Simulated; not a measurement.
# Molecular dynamics, with input and output: ZnBrCl

ZnBrCl, computed with RKS r2SCAN/def2-SVP.

The geometry comes from this level: PBE0-D4/def2-TZVP. Figures and captions count atoms from 1; the log counts them from 0 in places.

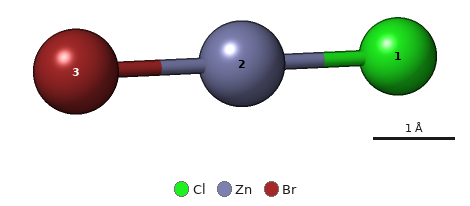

Fig. 1: The starting structure (ball-and-stick view, seen at a tilt; atoms are numbered from 1 in the order of the input). Sticks mark near contacts.

## Summary

```json
{"quantity": "outcome", "value": "finished"}
{"quantity": "mean temperature over the second half", "value": "224 K"}
{"quantity": "trajectory", "value": "50 steps, 25 fs"}
{"quantity": "ensemble", "value": "nve"}
{"quantity": "temperature in the input", "value": "500 K"}
{"quantity": "time step", "value": "0.5 fs"}
{"quantity": "potential energy (last step)", "value": "−130971.1220 eV"}
{"quantity": "SCF solution under orbital rotations (last step)", "value": "stable"}
{"quantity": "largest force (length of the vector) (last step)", "value": "0.903 eV/Å"}
{"quantity": "dipole moment (last step)", "value": "0.30 D"}
{"quantity": "hardware", "value": "4 threads of Arm Neoverse V2, 23 GiB of memory available, shared host"}
{"quantity": "wall time", "value": "66 s (CPU time 4.1 min)"}
{"quantity": "peak memory", "value": "0.34 GiB"}
```

## Notes

So short a trajectory is not equilibrated.

## The input
```yaml
crystal:
  periodic: [false, false, false]
  atoms:
    - {symbol: Cl, position_ang: [-1.744040, 0.855094, -0.868593]}
    - {symbol: Zn, position_ang: [-0.039828, -0.003284, -0.022391]}
    - {symbol: Br, position_ang: [1.772968, -0.916710, 0.877684]}
basis:
  gaussian: {orbitals: def2-SVP}
hamiltonian: {xc: {name: r2SCAN}}
md: {timestep: 0.5 fs, n_steps: 50, ensemble: nve, temperature: 500, initial_velocities: maxwell_boltzmann, seed: 47}
```

Run as:
```bash
dft run in.yaml --threads 4 --pin off --events-out ev --progress --plain --max-ram 10444MiB
```

## What the program printed
```
Functional definition: r2SCAN
  name "r2SCAN"
  cite "Furness, Kaplan, Ning, Perdew & Sun, J. Phys. Chem. Lett. 11, 8208 (2020) doi:10.1021/acs.jpclett.0c02405"
  cite "Furness, Kaplan, Ning, Perdew & Sun, J. Phys. Chem. Lett. 11, 9248 (2020) doi:10.1021/acs.jpclett.0c03077"
  parent r2scan
  parameter k0 = 0.174
  parameter k1 = 0.065
  parameter a1 = 4.9479
  exchange = r2scan_x(k0 = k0, k1 = k1, a1 = a1)
  correlation = r2scan_c
898 factors; their error is unknown
mean field evaluation 1: about -130968.8676 eV, gradient 3.8e1 eV
mean field evaluation 2: about -130964.3069 eV, gradient 6.3e1 eV
mean field evaluation 4: about -130971.2400 eV, gradient 9.9e-1 eV
mean field evaluation 8: about -130971.1509 eV, gradient 2.4e-2 eV
mean field -130971.15086166 eV, -4813.1010187313 hartree, gradient 2.2e-5 eV, S^2 0.000000; 0 other end points of the search recorded, 0 dependent functions left out
the calculation of the forces begins
reference -130971.15087544 eV, -4813.1010192379 hartree; 41, 41 occupied and 40, 40 virtual orbitals, 898 factors
md step     0: t =     0.00 fs  T =   500.0 K  F+E_penalty+E_count = -130971.15086166 eV  E_kin = 0.064630 eV  conserved = -130971.08623166 eV  (27 SCF iters)
these checks for a lower state are left out or cut short: starts, cluster_reference, orbital_swaps, neighbouring_geometries, increment
898 factors; their error is unknown
mean field evaluation 16: about -130971.2422 eV, gradient 1.2e-1 eV
mean field -130971.15055827 eV, -4813.1010075821 hartree, gradient 1.4e-5 eV, S^2 0.000000; 0 other end points of the search recorded, 0 dependent functions left out
the calculation of the forces begins
reference -130971.15057206 eV, -4813.1010080889 hartree; 41, 41 occupied and 40, 40 virtual orbitals, 898 factors
md step     1: t =     0.50 fs  T =   497.7 K  F+E_penalty+E_count = -130971.15055827 eV  E_kin = 0.064327 eV  conserved = -130971.08623163 eV  (24 SCF iters)
[... from here on the SCF iterations and repeated set-up lines of each step are left out, up to the last step ...]
md step     2: t =     1.00 fs  T =   494.3 K  F+E_penalty+E_count = -130971.15011845 eV  E_kin = 0.063887 eV  conserved = -130971.08623153 eV  (24 SCF iters)
md step     3: t =     1.50 fs  T =   489.8 K  F+E_penalty+E_count = -130971.14954419 eV  E_kin = 0.063313 eV  conserved = -130971.08623138 eV  (24 SCF iters)
md step     4: t =     2.00 fs  T =   484.4 K  F+E_penalty+E_count = -130971.14883847 eV  E_kin = 0.062607 eV  conserved = -130971.08623116 eV  (24 SCF iters)
md step     5: t =     2.50 fs  T =   477.9 K  F+E_penalty+E_count = -130971.14800507 eV  E_kin = 0.061774 eV  conserved = -130971.08623063 eV  (24 SCF iters)
md step     6: t =     3.00 fs  T =   470.5 K  F+E_penalty+E_count = -130971.14704951 eV  E_kin = 0.060819 eV  conserved = -130971.08623028 eV  (24 SCF iters)
md step     7: t =     3.50 fs  T =   462.2 K  F+E_penalty+E_count = -130971.14597759 eV  E_kin = 0.059748 eV  conserved = -130971.08622987 eV  (24 SCF iters)
md step     8: t =     4.00 fs  T =   453.1 K  F+E_penalty+E_count = -130971.14479635 eV  E_kin = 0.058567 eV  conserved = -130971.08622940 eV  (24 SCF iters)
md step     9: t =     4.50 fs  T =   443.2 K  F+E_penalty+E_count = -130971.14351376 eV  E_kin = 0.057285 eV  conserved = -130971.08622887 eV  (24 SCF iters)
md step    10: t =     5.00 fs  T =   432.5 K  F+E_penalty+E_count = -130971.14213872 eV  E_kin = 0.055910 eV  conserved = -130971.08622829 eV  (23 SCF iters)
md step    11: t =     5.50 fs  T =   421.3 K  F+E_penalty+E_count = -130971.14068101 eV  E_kin = 0.054453 eV  conserved = -130971.08622765 eV  (24 SCF iters)
md step    12: t =     6.00 fs  T =   409.4 K  F+E_penalty+E_count = -130971.13915121 eV  E_kin = 0.052924 eV  conserved = -130971.08622696 eV  (24 SCF iters)
md step    13: t =     6.50 fs  T =   397.1 K  F+E_penalty+E_count = -130971.13756063 eV  E_kin = 0.051334 eV  conserved = -130971.08622623 eV  (24 SCF iters)
md step    14: t =     7.00 fs  T =   384.5 K  F+E_penalty+E_count = -130971.13592123 eV  E_kin = 0.049696 eV  conserved = -130971.08622546 eV  (24 SCF iters)
md step    15: t =     7.50 fs  T =   371.5 K  F+E_penalty+E_count = -130971.13424549 eV  E_kin = 0.048021 eV  conserved = -130971.08622467 eV  (23 SCF iters)
md step    16: t =     8.00 fs  T =   358.4 K  F+E_penalty+E_count = -130971.13254632 eV  E_kin = 0.046322 eV  conserved = -130971.08622386 eV  (23 SCF iters)
md step    17: t =     8.50 fs  T =   345.1 K  F+E_penalty+E_count = -130971.13083695 eV  E_kin = 0.044614 eV  conserved = -130971.08622304 eV  (24 SCF iters)
md step    18: t =     9.00 fs  T =   332.0 K  F+E_penalty+E_count = -130971.12913073 eV  E_kin = 0.042909 eV  conserved = -130971.08622221 eV  (24 SCF iters)
md step    19: t =     9.50 fs  T =   318.9 K  F+E_penalty+E_count = -130971.12744110 eV  E_kin = 0.041220 eV  conserved = -130971.08622139 eV  (23 SCF iters)
md step    20: t =    10.00 fs  T =   306.1 K  F+E_penalty+E_count = -130971.12578136 eV  E_kin = 0.039561 eV  conserved = -130971.08622057 eV  (24 SCF iters)
md step    21: t =    10.50 fs  T =   293.6 K  F+E_penalty+E_count = -130971.12416460 eV  E_kin = 0.037945 eV  conserved = -130971.08621979 eV  (23 SCF iters)
md step    22: t =    11.00 fs  T =   281.5 K  F+E_penalty+E_count = -130971.12260349 eV  E_kin = 0.036384 eV  conserved = -130971.08621903 eV  (27 SCF iters)
md step    23: t =    11.50 fs  T =   269.9 K  F+E_penalty+E_count = -130971.12111022 eV  E_kin = 0.034892 eV  conserved = -130971.08621833 eV  (21 SCF iters)
md step    24: t =    12.00 fs  T =   259.0 K  F+E_penalty+E_count = -130971.11969631 eV  E_kin = 0.033479 eV  conserved = -130971.08621767 eV  (20 SCF iters)
md step    25: t =    12.50 fs  T =   248.8 K  F+E_penalty+E_count = -130971.11837254 eV  E_kin = 0.032155 eV  conserved = -130971.08621707 eV  (21 SCF iters)
md step    26: t =    13.00 fs  T =   239.3 K  F+E_penalty+E_count = -130971.11714876 eV  E_kin = 0.030932 eV  conserved = -130971.08621653 eV  (21 SCF iters)
md step    27: t =    13.50 fs  T =   230.7 K  F+E_penalty+E_count = -130971.11603384 eV  E_kin = 0.029818 eV  conserved = -130971.08621605 eV  (21 SCF iters)
md step    28: t =    14.00 fs  T =   223.0 K  F+E_penalty+E_count = -130971.11503552 eV  E_kin = 0.028820 eV  conserved = -130971.08621565 eV  (21 SCF iters)
md step    29: t =    14.50 fs  T =   216.2 K  F+E_penalty+E_count = -130971.11416036 eV  E_kin = 0.027945 eV  conserved = -130971.08621532 eV  (21 SCF iters)
md step    30: t =    15.00 fs  T =   210.4 K  F+E_penalty+E_count = -130971.11341367 eV  E_kin = 0.027199 eV  conserved = -130971.08621508 eV  (20 SCF iters)
md step    31: t =    15.50 fs  T =   205.7 K  F+E_penalty+E_count = -130971.11279938 eV  E_kin = 0.026584 eV  conserved = -130971.08621492 eV  (21 SCF iters)
md step    32: t =    16.00 fs  T =   202.0 K  F+E_penalty+E_count = -130971.11232008 eV  E_kin = 0.026105 eV  conserved = -130971.08621485 eV  (21 SCF iters)
md step    33: t =    16.50 fs  T =   199.3 K  F+E_penalty+E_count = -130971.11197695 eV  E_kin = 0.025762 eV  conserved = -130971.08621487 eV  (21 SCF iters)
md step    34: t =    17.00 fs  T =   197.7 K  F+E_penalty+E_count = -130971.11176973 eV  E_kin = 0.025555 eV  conserved = -130971.08621498 eV  (21 SCF iters)
md step    35: t =    17.50 fs  T =   197.1 K  F+E_penalty+E_count = -130971.11169677 eV  E_kin = 0.025482 eV  conserved = -130971.08621518 eV  (20 SCF iters)
md step    36: t =    18.00 fs  T =   197.6 K  F+E_penalty+E_count = -130971.11175502 eV  E_kin = 0.025540 eV  conserved = -130971.08621546 eV  (20 SCF iters)
md step    37: t =    18.50 fs  T =   199.0 K  F+E_penalty+E_count = -130971.11194010 eV  E_kin = 0.025724 eV  conserved = -130971.08621582 eV  (21 SCF iters)
md step    38: t =    19.00 fs  T =   201.4 K  F+E_penalty+E_count = -130971.11224631 eV  E_kin = 0.026030 eV  conserved = -130971.08621626 eV  (21 SCF iters)
md step    39: t =    19.50 fs  T =   204.6 K  F+E_penalty+E_count = -130971.11266676 eV  E_kin = 0.026450 eV  conserved = -130971.08621677 eV  (21 SCF iters)
md step    40: t =    20.00 fs  T =   208.7 K  F+E_penalty+E_count = -130971.11319342 eV  E_kin = 0.026976 eV  conserved = -130971.08621734 eV  (21 SCF iters)
md step    41: t =    20.50 fs  T =   213.5 K  F+E_penalty+E_count = -130971.11381725 eV  E_kin = 0.027599 eV  conserved = -130971.08621797 eV  (21 SCF iters)
md step    42: t =    21.00 fs  T =   219.0 K  F+E_penalty+E_count = -130971.11452827 eV  E_kin = 0.028310 eV  conserved = -130971.08621866 eV  (20 SCF iters)
md step    43: t =    21.50 fs  T =   225.1 K  F+E_penalty+E_count = -130971.11531574 eV  E_kin = 0.029096 eV  conserved = -130971.08621938 eV  (21 SCF iters)
md step    44: t =    22.00 fs  T =   231.7 K  F+E_penalty+E_count = -130971.11616826 eV  E_kin = 0.029948 eV  conserved = -130971.08622014 eV  (20 SCF iters)
md step    45: t =    22.50 fs  T =   238.7 K  F+E_penalty+E_count = -130971.11707391 eV  E_kin = 0.030853 eV  conserved = -130971.08622092 eV  (21 SCF iters)
md step    46: t =    23.00 fs  T =   246.0 K  F+E_penalty+E_count = -130971.11802037 eV  E_kin = 0.031799 eV  conserved = -130971.08622171 eV  (21 SCF iters)
md step    47: t =    23.50 fs  T =   253.5 K  F+E_penalty+E_count = -130971.11899516 eV  E_kin = 0.032773 eV  conserved = -130971.08622251 eV  (23 SCF iters)
md step    48: t =    24.00 fs  T =   261.2 K  F+E_penalty+E_count = -130971.11998566 eV  E_kin = 0.033762 eV  conserved = -130971.08622329 eV  (28 SCF iters)
md step    49: t =    24.50 fs  T =   268.9 K  F+E_penalty+E_count = -130971.12097933 eV  E_kin = 0.034755 eV  conserved = -130971.08622406 eV  (23 SCF iters)
these checks for a lower state are left out or cut short: starts, cluster_reference, orbital_swaps, neighbouring_geometries, increment
898 factors; their error is unknown
mean field -130971.12196382 eV, -4813.0999567553 hartree, gradient 1.1e-5 eV, S^2 0.000000; 0 other end points of the search recorded, 0 dependent functions left out
the calculation of the forces begins
reference -130971.12197776 eV, -4813.0999572678 hartree; 41, 41 occupied and 40, 40 virtual orbitals, 898 factors
898 factors; their error is unknown
mean field evaluation 352: about -130964.4696 eV, gradient 6.4e1 eV
mean field -130971.12196382 eV, -4813.0999567553 hartree, gradient 1.1e-5 eV, S^2 0.000000; 1 other end points of the search recorded, 0 dependent functions left out
the calculation of the forces begins
reference -130971.12197776 eV, -4813.0999572678 hartree; 41, 41 occupied and 40, 40 virtual orbitals, 898 factors
md step    50: t =    25.00 fs  T =   276.5 K  F+E_penalty+E_count = -130971.12196382 eV  E_kin = 0.035739 eV  conserved = -130971.08622480 eV  (28 SCF iters)
```

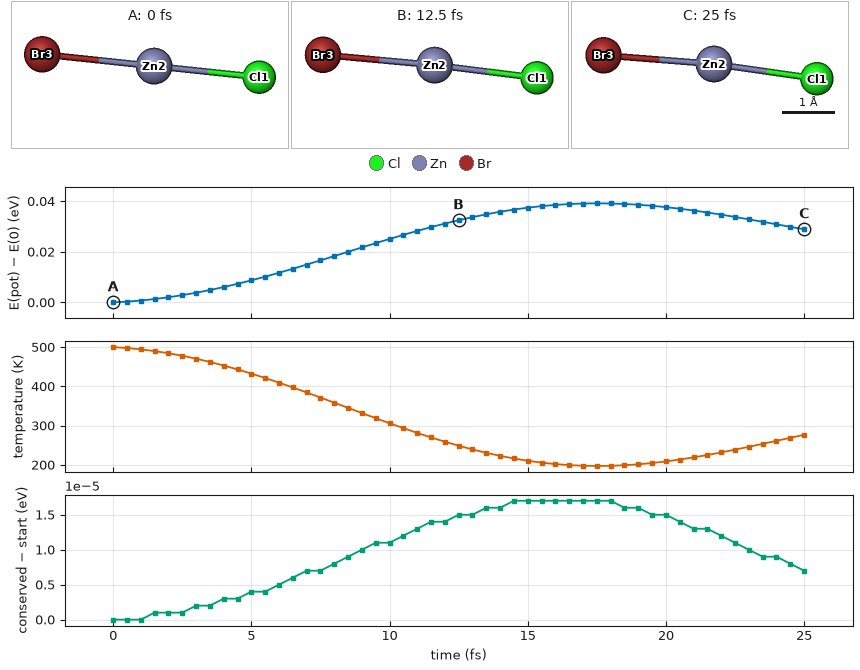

Fig. 2: Frames of the molecular dynamics (ball-and-stick, seen at a tilt) above the curves, on which the letters mark them. The trajectory kept here has 51 frames over 25 fs. The temperature starts at 500 K, ranges from 197 to 500 K and averages 224 K over the second half. The potential energy ends 0.029 eV above its first value. The conserved quantity stays within 1.7e-05 eV. After an unweighted best fit of the last frame on the first, the root-mean-square displacement is 0.05 Å.

```
Total energy: -130971.12197776 eV, -4813.0999572678 hartree
Atom 0 at    -1.689804     0.872564    -0.836281 Å, force    -0.739801     0.364964    -0.368258 eV/Å
Atom 1 at    -0.050129    -0.044610    -0.033095 Å, force     0.430868    -0.176041     0.218866 eV/Å
Atom 2 at     1.757334    -0.890647     0.872107 Å, force     0.308932    -0.188923     0.149392 eV/Å
Dipole moment:     0.013170    -0.060082     0.000117 e Å
```

## Trajectory as extended XYZ (Å, eV, eV/Å), 25 of the 51 frames kept, from step=0 to step=50
```
3
Properties=species:S:1:pos:R:3:forces:R:3 step=0 time_fs=0.0 energy=-130971.15086 temperature=500.0
Cl   -1.7440    0.8551   -0.8686   -0.0655   0.0331  -0.0325
Zn   -0.0398   -0.0033   -0.0224    0.1123  -0.0568   0.0557
Br    1.7730   -0.9167    0.8777   -0.0468   0.0237  -0.0232
3
Properties=species:S:1:pos:R:3:forces:R:3 step=2 time_fs=1.0 energy=-130971.15012 temperature=494.3
Cl   -1.7398    0.8548   -0.8663   -0.1444   0.0714  -0.0718
Zn   -0.0414   -0.0044   -0.0234    0.1928  -0.0941   0.0961
Br    1.7724   -0.9157    0.8775   -0.0484   0.0228  -0.0242
3
Properties=species:S:1:pos:R:3:forces:R:3 step=4 time_fs=2.0 energy=-130971.14884 temperature=484.4
Cl   -1.7357    0.8545   -0.8640   -0.2239   0.1103  -0.1115
Zn   -0.0429   -0.0055   -0.0244    0.2735  -0.1319   0.1365
Br    1.7717   -0.9146    0.8773   -0.0496   0.0216  -0.0250
3
Properties=species:S:1:pos:R:3:forces:R:3 step=6 time_fs=3.0 energy=-130971.14705 temperature=470.5
Cl   -1.7316    0.8542   -0.8617   -0.3034   0.1495  -0.1510
Zn   -0.0443   -0.0067   -0.0253    0.3536  -0.1697   0.1766
Br    1.7711   -0.9135    0.8770   -0.0502   0.0202  -0.0255
3
Properties=species:S:1:pos:R:3:forces:R:3 step=8 time_fs=4.0 energy=-130971.14480 temperature=453.1
Cl   -1.7275    0.8540   -0.8595   -0.3823   0.1888  -0.1903
Zn   -0.0457   -0.0079   -0.0262    0.4323  -0.2071   0.2159
Br    1.7705   -0.9125    0.8768   -0.0500   0.0183  -0.0257
3
Properties=species:S:1:pos:R:3:forces:R:3 step=10 time_fs=5.0 energy=-130971.14214 temperature=432.5
Cl   -1.7236    0.8538   -0.8574   -0.4598   0.2276  -0.2288
Zn   -0.0471   -0.0091   -0.0271    0.5087  -0.2435   0.2541
Br    1.7698   -0.9114    0.8766   -0.0489   0.0159  -0.0253
3
Properties=species:S:1:pos:R:3:forces:R:3 step=12 time_fs=6.0 energy=-130971.13915 temperature=409.4
Cl   -1.7198    0.8537   -0.8553   -0.5351   0.2656  -0.2662
Zn   -0.0484   -0.0103   -0.0280    0.5818  -0.2787   0.2906
Br    1.7692   -0.9103    0.8763   -0.0466   0.0130  -0.0244
3
Properties=species:S:1:pos:R:3:forces:R:3 step=15 time_fs=7.5 energy=-130971.13424 temperature=371.5
Cl   -1.7144    0.8536   -0.8523   -0.6421   0.3202  -0.3192
Zn   -0.0501   -0.0122   -0.0292    0.6831  -0.3277   0.3411
Br    1.7682   -0.9087    0.8760   -0.0410   0.0075  -0.0219
3
Properties=species:S:1:pos:R:3:forces:R:3 step=17 time_fs=8.5 energy=-130971.13084 temperature=345.1
Cl   -1.7110    0.8537   -0.8504   -0.7082   0.3542  -0.3519
Zn   -0.0511   -0.0136   -0.0299    0.7436  -0.3571   0.3713
Br    1.7676   -0.9076    0.8758   -0.0354   0.0030  -0.0194
3
Properties=species:S:1:pos:R:3:forces:R:3 step=19 time_fs=9.5 energy=-130971.12744 temperature=318.9
Cl   -1.7078    0.8539   -0.8486   -0.7691   0.3857  -0.3821
Zn   -0.0521   -0.0150   -0.0306    0.7974  -0.3834   0.3981
Br    1.7669   -0.9066    0.8755   -0.0283  -0.0023  -0.0161
3
Properties=species:S:1:pos:R:3:forces:R:3 step=21 time_fs=10.5 energy=-130971.12417 temperature=293.6
Cl   -1.7048    0.8541   -0.8469   -0.8240   0.4144  -0.4092
Zn   -0.0529   -0.0165   -0.0312    0.8436  -0.4060   0.4212
Br    1.7662   -0.9055    0.8753   -0.0196  -0.0084  -0.0119
3
Properties=species:S:1:pos:R:3:forces:R:3 step=23 time_fs=11.5 energy=-130971.12111 temperature=269.9
Cl   -1.7020    0.8545   -0.8453   -0.8723   0.4399  -0.4331
Zn   -0.0536   -0.0180   -0.0318    0.8815  -0.4245   0.4400
Br    1.7656   -0.9044    0.8750   -0.0091  -0.0153  -0.0069
3
Properties=species:S:1:pos:R:3:forces:R:3 step=25 time_fs=12.5 energy=-130971.11837 temperature=248.8
Cl   -1.6995    0.8550   -0.8438   -0.9134   0.4616  -0.4533
Zn   -0.0541   -0.0196   -0.0323    0.9102  -0.4385   0.4544
Br    1.7649   -0.9034    0.8748    0.0031  -0.0231  -0.0010
3
Properties=species:S:1:pos:R:3:forces:R:3 step=27 time_fs=13.5 energy=-130971.11603 temperature=230.7
Cl   -1.6972    0.8557   -0.8424   -0.9466   0.4794  -0.4697
Zn   -0.0545   -0.0212   -0.0327    0.9293  -0.4476   0.4639
Br    1.7642   -0.9023    0.8746    0.0173  -0.0318   0.0058
3
Properties=species:S:1:pos:R:3:forces:R:3 step=29 time_fs=14.5 energy=-130971.11416 temperature=216.2
Cl   -1.6952    0.8564   -0.8412   -0.9716   0.4929  -0.4820
Zn   -0.0548   -0.0229   -0.0331    0.9383  -0.4516   0.4684
Br    1.7636   -0.9012    0.8743    0.0334  -0.0413   0.0136
3
Properties=species:S:1:pos:R:3:forces:R:3 step=31 time_fs=15.5 energy=-130971.11280 temperature=205.7
Cl   -1.6934    0.8574   -0.8401   -0.9881   0.5019  -0.4901
Zn   -0.0550   -0.0247   -0.0334    0.9368  -0.4501   0.4677
Br    1.7629   -0.9002    0.8741    0.0514  -0.0518   0.0224
3
Properties=species:S:1:pos:R:3:forces:R:3 step=33 time_fs=16.5 energy=-130971.11198 temperature=199.3
Cl   -1.6919    0.8584   -0.8392   -0.9959   0.5063  -0.4939
Zn   -0.0550   -0.0266   -0.0336    0.9246  -0.4432   0.4618
Br    1.7623   -0.8991    0.8738    0.0713  -0.0631   0.0321
3
Properties=species:S:1:pos:R:3:forces:R:3 step=35 time_fs=17.5 energy=-130971.11170 temperature=197.1
Cl   -1.6907    0.8596   -0.8384   -0.9949   0.5060  -0.4934
Zn   -0.0549   -0.0285   -0.0338    0.9018  -0.4307   0.4506
Br    1.7616   -0.8981    0.8736    0.0931  -0.0753   0.0428
3
Properties=species:S:1:pos:R:3:forces:R:3 step=38 time_fs=19.0 energy=-130971.11225 temperature=201.4
Cl   -1.6894    0.8616   -0.8374   -0.9773   0.4967  -0.4848
Zn   -0.0544   -0.0315   -0.0339    0.8480  -0.4015   0.4241
Br    1.7607   -0.8965    0.8733    0.1294  -0.0952   0.0606
3
Properties=species:S:1:pos:R:3:forces:R:3 step=40 time_fs=20.0 energy=-130971.11319 temperature=208.7
Cl   -1.6889    0.8631   -0.8369   -0.9552   0.4847  -0.4739
Zn   -0.0540   -0.0335   -0.0339    0.7995  -0.3754   0.4003
Br    1.7600   -0.8955    0.8730    0.1557  -0.1093   0.0736
3
Properties=species:S:1:pos:R:3:forces:R:3 step=42 time_fs=21.0 energy=-130971.11453 temperature=219.0
Cl   -1.6886    0.8648   -0.8365   -0.9253   0.4684  -0.4592
Zn   -0.0534   -0.0357   -0.0338    0.7416  -0.3442   0.3718
Br    1.7595   -0.8945    0.8728    0.1837  -0.1242   0.0874
3
Properties=species:S:1:pos:R:3:forces:R:3 step=44 time_fs=22.0 energy=-130971.11617 temperature=231.7
Cl   -1.6885    0.8665   -0.8363   -0.8882   0.4479  -0.4410
Zn   -0.0527   -0.0378   -0.0337    0.6750  -0.3082   0.3390
Br    1.7589   -0.8935    0.8726    0.2132  -0.1397   0.1020
3
Properties=species:S:1:pos:R:3:forces:R:3 step=46 time_fs=23.0 energy=-130971.11802 temperature=246.0
Cl   -1.6887    0.8684   -0.8362   -0.8444   0.4236  -0.4195
Zn   -0.0519   -0.0401   -0.0336    0.6003  -0.2679   0.3022
Br    1.7583   -0.8925    0.8724    0.2440  -0.1557   0.1172
3
Properties=species:S:1:pos:R:3:forces:R:3 step=48 time_fs=24.0 energy=-130971.11999 temperature=261.2
Cl   -1.6892    0.8704   -0.8362   -0.7947   0.3958  -0.3951
Zn   -0.0511   -0.0423   -0.0333    0.5187  -0.2237   0.2620
Br    1.7578   -0.8916    0.8723    0.2760  -0.1721   0.1331
3
Properties=species:S:1:pos:R:3:forces:R:3 step=50 time_fs=25.0 energy=-130971.12196 temperature=276.5
Cl   -1.6898    0.8726   -0.8363   -0.7398   0.3650  -0.3683
Zn   -0.0501   -0.0446   -0.0331    0.4309  -0.1760   0.2189
Br    1.7573   -0.8906    0.8721    0.3089  -0.1889   0.1494
```
